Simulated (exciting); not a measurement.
Consider SnS, space group Fm-3m.

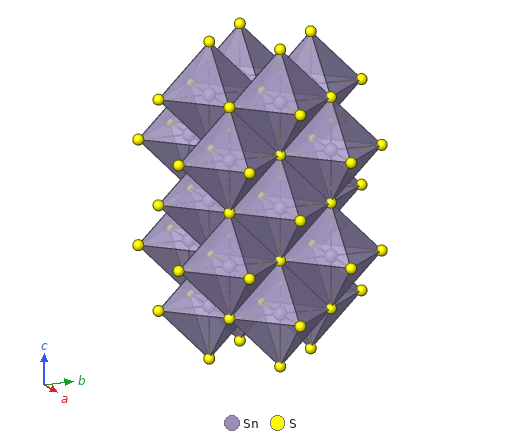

The structure (tin purple, sulfur yellow). 1×1×2 conventional cells are drawn. Some periodic images of atoms are drawn too.

```cif
data_structure
_symmetry_space_group_name_H-M 'P 1'
_symmetry_Int_Tables_number 1
_cell_length_a 4.1012
_cell_length_b 4.1012
_cell_length_c 4.1012
_cell_angle_alpha 60.000
_cell_angle_beta 60.000
_cell_angle_gamma 60.000
_cell_volume 48.78
loop_
_atom_site_label
_atom_site_type_symbol
_atom_site_fract_x
_atom_site_fract_y
_atom_site_fract_z
_atom_site_occupancy
Sn1 Sn 0.50000 0.50000 0.50000 1
S2 S 0.00000 0.00000 0.00000 1
```

Absorber: atom 2, with 6 Sn at 2.90 Å (octahedral, site symmetry m-3m). Method: exciting, all-electron LAPW+lo, LDA, exchange and screened direct term (singlet BSE), 4×4×4 shifted k points, 19 conduction bands, |G+q| up to 3 bohr⁻¹ (2.5 in the exchange term), full RPA screening with nempty = 41, Lorentzian half width 0.45 eV.

Q: Predict the S L₂,₃ near-edge structure at this level.

Bound core exciton? Undecided on this mesh: the first bright state (over 5 % of the brightest) lies at -0.17 eV from the Kohn–Sham onset. Maxima (height): 2.9 eV (0.21), 10.5 eV (1.00) and 14.1 eV (0.93).

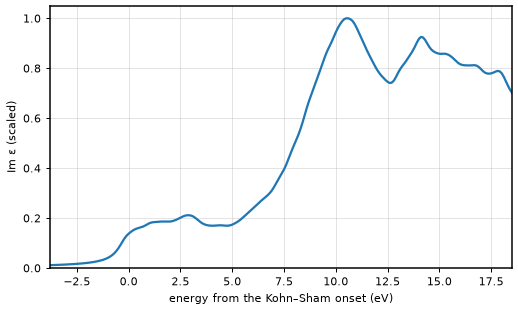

Energy from the Kohn–Sham onset, core level to the lowest empty state found on the meshes used; Im ε in relative units.

With 64 k points the binding energies are rough, and fine structure above the first lines is partly noise of the mesh. The kernel cutoff is low for a compact core orbital, so the effect of exchange is a lower bound. The zero comes from the shifted mesh, which comes near the band minimum without meeting it. The conduction states carry no spin here, so the exchange coupling to the spinor core hole is only partly held. The structure is a published determination, not relaxed.

Wall times in the study that this comes from, which may hold more runs than are used here (exciting, LDA, LAPW, SnS, 2 atoms, k-mesh 4×4×4), all on 2 MPI ranks of AMD EPYC 9R14 (Zen 4), shared host:

| run | empty bands | runs | wall time |
| --- | --- | --- | --- |
| SCF | – | 2 | 12 s each |
| core-level BSE | 19 | 1 | 27 min |

Each time is that of one step. Some steps read the files of earlier runs, which need not all be listed here.

[Banner, clock and machine lines of the logs are left out without a mark of their own.]

[Logs are printed without paths, hosts, clocks, repeated set-up lines and the standing remarks that a program may print on its own settings, such as how far it seeks lower states.]

[Hosts, paths, dates, database ids (printed as entryN), source tags and the programs' standing remarks are cut or masked in the printed files.]
